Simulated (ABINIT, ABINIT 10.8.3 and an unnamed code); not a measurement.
# Do two plane-wave codes agree on In2O3 (R-3c)?

At matched settings, how closely do two programs agree for In2O3 (R-3c)?

Calculated with ABINIT 10.8.3 and the unnamed code; LDA and many-body steps on it, plane waves.

**1. Starting point**

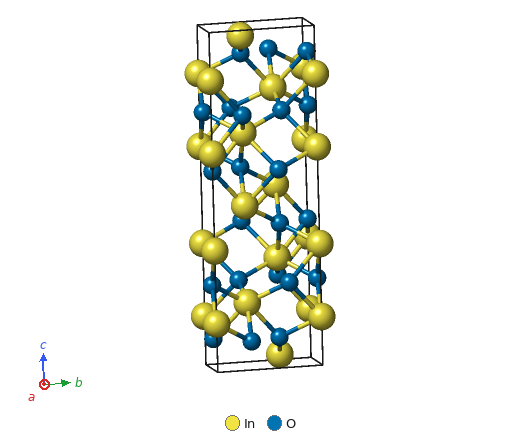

The cell as given, slightly off an axis (indium yellow, oxygen blue). This picture shows the conventional cell, with its axes. Some periodic images of atoms are drawn too.

Structure file:

```cif
data_structure
_symmetry_space_group_name_H-M 'R-3c:H'
_symmetry_Int_Tables_number 167
_cell_length_a 5.4870
_cell_length_b 5.4870
_cell_length_c 14.5100
_cell_angle_alpha 90.000
_cell_angle_beta 90.000
_cell_angle_gamma 120.000
_cell_volume 378.33
loop_
_atom_site_label
_atom_site_type_symbol
_atom_site_symmetry_multiplicity
_atom_site_Wyckoff_symbol
_atom_site_fract_x
_atom_site_fract_y
_atom_site_fract_z
_atom_site_occupancy
In1 In 12 c 0.66667 0.33333 0.19064 1
O1 O 18 e 0.63133 0.66667 0.41667 1
```

The cell and positions come from the Crystallography Open Database and are kept as given unless a step says otherwise. This is not the form that In2O3 usually takes at ambient conditions.

**2. Empty states on the mesh, 4×4×4 mesh, 249 bands**

This step: ABINIT 10.8.3; DFT, LDA, plane waves, norm-conserving pseudopotentials.

The sums over transitions need many empty states on a uniform mesh; this step solves for them.

run.abi

```
acell 3*1.0 Angstrom
rprim 
  2.743499999981 1.583960463511 4.836666666700
  -2.743499999981 1.583960463511 4.836666666700
  -0.000000000000 -3.167920927022 4.836666666700
ntypat 2
znucl 49 8
natom 10
typat 1 1 1 1 2 2 2 2 2 2
xred 
  0.357310000000 0.357310000000 0.357310000000
  0.142690000000 0.142690000000 0.142690000000
  0.642690000000 0.642690000000 0.642690000000
  0.857310000000 0.857310000000 0.857310000000
  0.548000000000 0.952000000000 0.250000000000
  0.250000000000 0.548000000000 0.952000000000
  0.952000000000 0.250000000000 0.548000000000
  0.452000000000 0.048000000000 0.750000000000
  0.750000000000 0.452000000000 0.048000000000
  0.048000000000 0.750000000000 0.452000000000
pp_dirpath "pseudos"
pseudos "In.upf, O.upf"
ecut 42
ngkpt 4 4 4
nshiftk 1
shiftk 0 0 0
kptopt 1
chksymbreak 0
iscf -2
irdden 1
istwfk *1
nband 249
nbdbuf 22
tolwfr 1e-09
nstep 60
prtvol 0
indata_prefix "in"
outdata_prefix "out"
tmpdata_prefix "tmp"
```

Launch:

```bash
> OMP_NUM_THREADS=1 mpirun -n 4 abinit run.abi > log
```

Numbers of over 12 decimals in the logs are rounded to 6 here.

Output:

```text
.Version 10.8.3 of ABINIT. v10.8.2 released Aug 2026.

 Symmetries : space group R-3 c (#167); Bravais hR (rhombohedral)
[... echo of the input left out ...]
== DATASET  1 ==================================================================
-   mpi_nproc: 4, omp_nthreads: 1 (-1 if OMP is not activated)

--- !DatasetInfo
iteration_state: {dtset: 1, }
dimensions: {natom: 10, nkpt: 13, mband: 249, nsppol: 1, nspinor: 1, nspden: 1, mpw: 11092, }
cutoff_energies: {ecut:  42.0, pawecutdg:  -1.0, }
[...]
2.60945    2.62476    2.62932    2.64576    2.65044    2.65292    2.65292    2.69564
   2.69565    2.71580    2.72771    2.72789    2.73036    2.73063    2.73811    2.76480
   2.77547
 prteigrs : prtvol=0 or 1, do not print more k-points.

== END DATASET(S) ==============================================================
================================================================================

 -outvars: echo values of variables after computation  --------
            nband         249
             nkpt          13
          spgroup         167
 [... the other variables as echoed above ...]

 Calculation completed.
```

Elapsed: 11 min, on 4 MPI ranks of Arm Neoverse V1, shared host; peak memory 0.96 GiB.

Numbers from this step:

```
gap                                                           : 1.199 eV
k of the valence top                                          : 0.25, 0, 0
k of the conduction bottom                                    : 0, 0, 0
least direct gap                                              : 1.246 eV
k points computed                                             : 13
lowest point of the top converged band, above the valence top : 63.2921 eV
```

On this mesh the gap is 1.199 eV.

The density comes from a self-consistent run that is not shown.

**3. Screening, 4×4×4 mesh, 128 bands, screening to 98 eV**

The RPA dielectric matrix is built and inverted for each q.

This step: RPA screening on LDA, plane waves, norm-conserving pseudopotentials.

run.abi: that of step 2 with these lines changed.

```diff
@@ -28,10 +28,11 @@
 chksymbreak 0
-iscf -2
-irdden 1
 istwfk *1
-nband 249
-nbdbuf 22
-tolwfr 1e-09
-nstep 60
-prtvol 0
+occopt 1
+irdwfk 1
+optdriver 3
+nband 128
+ecuteps 3.6
+inclvkb 2
+awtr 1
+symchi 1
 indata_prefix "in"
```

Output:

```text
.Version 10.8.3 of ABINIT. v10.8.2 released Aug 2026.

 Symmetries : space group R-3 c (#167); Bravais hR (rhombohedral)
[... echo of the input left out ...]
== DATASET  1 ==================================================================
-   mpi_nproc: 4, omp_nthreads: 1 (-1 if OMP is not activated)

--- !DatasetInfo
iteration_state: {dtset: 1, }
dimensions: {natom: 10, nkpt: 13, mband: 128, nsppol: 1, nspinor: 1, nspden: 1, mpw: 11092, }
cutoff_energies: {ecut:  42.0, pawecutdg:  -1.0, }
electrons: {nelect:   1.20000000E+02, charge:   0.00000000E+00, occopt:   1.00000000E+00, tsmear:   1.00000000E-02, }

 SCREENING: Calculation of the susceptibility and dielectric matrices

 Based on a program developped by R.W. Godby, V. Olevano, G. Onida, and L. Reining.
 Incorporated in ABINIT by V. Olevano, G.-M. Rignanese, and M. Torrent.
.Using double precision arithmetic ; gwpc =  8

[... cell and pseudopotentials left out ...]
--------------------------------------------------------------------------------

 ==== K-mesh for the wavefunctions ====
 Number of points in the irreducible wedge :    13
[... list of points left out ...]
 Together with 12 symmetry operations and time-reversal symmetry
 yields    64 points in the full Brillouin Zone.

 ==== Q-mesh for the screening function ====
 Number of points in the irreducible wedge :    13
[... list of points left out ...]
 Together with 12 symmetry operations and time-reversal symmetry
 yields    64 points in the full Brillouin Zone.

 setmesh: FFT mesh size selected  =    48x   48x   48
          total number of points  =       110592

 vcoul_init : cutoff-mode = AUXILIARY_FUNCTION
 q-points for optical limit:   1
     1)      0.000010    0.000020    0.000030

- screening: taking advantage of time-reversal symmetry
- Maximum band index for partially occupied states nbvw = 60
- Remaining bands to be divided among processors   nbcw = 68
- Number of bands treated by each node ~17

 Number of electrons calculated from density =  120.0000; Expected =  120.0000
 average of density, n =  0.141006
 r_s =    1.1919
 omega_plasma =   36.2222 [eV]

 calculating chi0 at frequencies [eV] :
  1    0.000000E+00    0.000000E+00
  2    0.000000E+00    3.622218E+01

--------------------------------------------------------------------------------
  q-point number  1        q = ( 0.000000, 0.000000, 0.000000) [r.l.u.]
--------------------------------------------------------------------------------
[... chi0 elements left out ...]
 For q-point:  0.000010 0.000020 0.000030
  dielectric constant =   5.0559
  dielectric constant without local fields =   5.2396

  Average fulfillment of the sum rule on Im[epsilon] for q-point    1 :     26.86  [%]
[... wings left out ...]
  q-point number  2        q = ( 0.250000, 0.000000, 0.000000) [r.l.u.]
--------------------------------------------------------------------------------
[... chi0 elements left out ...]
  Average fulfillment of the sum rule on Im[epsilon] for q-point    2 :     35.79  [%]

 [... 11 further q-points ...]
```

The job ended after 25 min (4 MPI ranks; peak memory 8.2 GiB).

Numbers from this step:

```yaml
eps_infinity_with_local_fields_on_this_mesh_along_the_program_s_q_direction: 5.056
the_same_without_local_fields: 5.240
plasma_frequency: 36.22 eV
plane_waves_in_the_screening_matrix: 277
```

Local fields lower ε∞ by 4 %.

**4. ABINIT, norm-conserving, Godby-Needs plasmon pole**

The self-energy is evaluated for the states that the input lists, and the levels follow from it, in one-shot runs by the linearised quasiparticle equation.

This step: G0W0 on LDA, plane waves, norm-conserving pseudopotentials.

run.abi: that of step 3 with these lines changed.

```diff
@@ -31,8 +31,17 @@
 irdwfk 1
-optdriver 3
+optdriver 4
 nband 128
+gwcalctyp 0
+ecutsigx 42
+symsigma 1
+nkptgw 2
+kptgw 
+  0.2500000000 0.0000000000 0.0000000000
+  0.0000000000 0.0000000000 0.0000000000
+bdgw 
+  59 62
+  59 62
 ecuteps 3.6
-inclvkb 2
-awtr 1
-symchi 1
+irdscr 1
+ppmodel 1
 indata_prefix "in"
```

Output:

```text
.Version 10.8.3 of ABINIT. v10.8.2 released Aug 2026.

 Symmetries : space group R-3 c (#167); Bravais hR (rhombohedral)
[... echo of the input left out ...]
== DATASET  1 ==================================================================
-   mpi_nproc: 4, omp_nthreads: 1 (-1 if OMP is not activated)

--- !DatasetInfo
iteration_state: {dtset: 1, }
dimensions: {natom: 10, nkpt: 13, mband: 128, nsppol: 1, nspinor: 1, nspden: 1, mpw: 11092, }
cutoff_energies: {ecut:  42.0, pawecutdg:  -1.0, }
electrons: {nelect:   1.20000000E+02, charge:   0.00000000E+00, occopt:   1.00000000E+00, tsmear:   1.00000000E-02, }

 SIGMA: Calculation of the GW corrections

 Based on a program developped by R.W. Godby, V. Olevano, G. Onida, and L. Reining.
 Incorporated in ABINIT by V. Olevano, G.-M. Rignanese, and M. Torrent.
.Using double precision arithmetic ; gwpc =  8

[... cell and pseudopotentials left out ...]
--------------------------------------------------------------------------------

 ==== K-mesh for the wavefunctions ====
 Number of points in the irreducible wedge :    13
[... list of points left out ...]
 Together with 12 symmetry operations and time-reversal symmetry
 yields    64 points in the full Brillouin Zone.

 ==== Q-mesh for screening function ====
 Number of points in the irreducible wedge :    13
[... list of points left out ...]
 Together with 12 symmetry operations and time-reversal symmetry
 yields    64 points in the full Brillouin Zone.

 vcoul_init : cutoff-mode = AUXILIARY_FUNCTION
 q-points for optical limit:   1
     1)      0.000010    0.000020    0.000030
 setmesh: FFT mesh size selected  =    64x   64x   64
          total number of points  =       262144

 Number of electrons calculated from density =  120.0000; Expected =  120.0000
 average of density, n =  0.141006
 r_s =    1.1919
 omega_plasma =   36.2222 [eV]

 === KS Band Gaps ===
  >>>> For spin  1
   Minimum direct gap =   1.2462 [eV], located at k-point      :   0.0000  0.0000  0.0000
   Fundamental gap    =   1.1993 [eV], Top of valence bands at :   0.2500  0.0000  0.0000
                                       Bottom of conduction at :   0.0000  0.0000  0.0000
 SIGMA fundamental parameters:
 PLASMON POLE MODEL  1
 number of plane-waves for SigmaX                11031
 number of plane-waves for SigmaC and W            277
 number of plane-waves for wavefunctions         11031
 number of bands                                   128
 number of independent spin polarizations            1
 number of spinorial components                      1
 number of k-points in IBZ                          13
 number of q-points in IBZ                          13
 number of symmetry operations                      12
 number of k-points in BZ                           64
 number of q-points in BZ                           64
 number of frequencies for dSigma/dE                 9
 frequency step for dSigma/dE [eV]                0.25
 number of omega for Sigma on real axis              0
 max omega for Sigma on real axis  [eV]           0.00
 zcut for avoiding poles [eV]                     0.10

 EPSILON^-1 parameters (SCR file):
 dimension of the eps^-1 matrix on file            277
 dimension of the eps^-1 matrix used               277
 number of plane-waves for wavefunctions         11031
 number of bands                                   128
 number of q-points in IBZ                          13
 number of frequencies                               2
 number of real frequencies                          1
 number of imag frequencies                          1

 matrix elements of self-energy operator (all in [eV])

 Perturbative Calculation

--- !SelfEnergy_ee
iteration_state: {dtset: 1, }
kpoint     : [   0.250,    0.000,    0.000, ]
spin       : 1
KS_gap     :    2.787
QP_gap     :    4.380
Delta_QP_KS:    1.593
data: !SigmaeeData |
     Band     E0 <VxcDFT>   SigX SigC(E0)      Z dSigC/dE  Sig(E)    E-E0       E
       59   4.998 -20.100 -25.451   5.169   0.781  -0.281 -20.242  -0.142   4.856
       60   5.164 -20.301 -25.627   5.165   0.781  -0.281 -20.427  -0.126   5.038
       61   7.951 -16.821 -13.220  -1.821   0.824  -0.213 -15.354   1.467   9.418
       62  10.984 -16.835 -11.233  -2.929   0.830  -0.205 -14.617   2.218  13.202

--- !SelfEnergy_ee
iteration_state: {dtset: 1, }
kpoint     : [   0.000,    0.000,    0.000, ]
spin       : 1
KS_gap     :    1.246
QP_gap     :    2.701
Delta_QP_KS:    1.454
data: !SigmaeeData |
     Band     E0 <VxcDFT>   SigX SigC(E0)      Z dSigC/dE  Sig(E)    E-E0       E
       59   5.117 -20.966 -26.027   4.927   0.786  -0.273 -21.071  -0.105   5.012
       60   5.117 -20.966 -26.027   4.927   0.786  -0.273 -21.071  -0.105   5.012
       61   6.363 -15.066 -11.194  -2.267   0.841  -0.189 -13.716   1.349   7.712
       62  10.594 -13.715  -8.361  -3.263   0.841  -0.190 -11.957   1.758  12.351

== END DATASET(S) ==============================================================
================================================================================

 -outvars: echo values of variables after computation  --------
           etotal      0.0000000000E+00
            nband         128
             nkpt          13
          spgroup         167
 [... the other variables as echoed above ...]

 Calculation completed.
```

The job ended after 54 s (4 MPI ranks; peak memory 4.5 GiB).

This step gave:

```yaml
g0w0_gap_on_the_points_computed: 2.674 eV
starting_gap_on_the_mesh: 1.199 eV
k_of_the_valence_top: 0.25, 0, 0
k_of_the_conduction_bottom: 0, 0, 0
z_at_the_valence_top: 0.781
z_at_the_conduction_bottom: 0.841
least_direct_g0w0_gap_on_the_computed_points: 2.7 eV
```

The gap on the mesh goes from 1.20 eV to 2.67 eV, a correction of +1.47 eV.

(Continued in part 2 of 2.)

[Paths, hosts, dates, memory and timing lines, banners, echoed tables and standing remarks are left out of the program output.]

[Logs are printed without paths, hosts, clocks, repeated set-up lines and the standing remarks that a program may print on its own settings, such as how far it seeks lower states.]

[Runs of the session that timed out or met a known fault of the program may be left out.]

[Hosts, paths, dates, database ids (printed as entryN), source tags and the programs' standing remarks are cut or masked in the printed files.]

[G0W0 gaps are taken among the corrected bands and points alone; a level outside them can change the order at an edge.]

[Where the unnamed code stands beside ABINIT at settings called matched, ABINIT's density can come from a denser mesh and the files from another edition; pairs whose starting gaps differed by over 0.03 eV were left out, so agreement reads better than it is.]
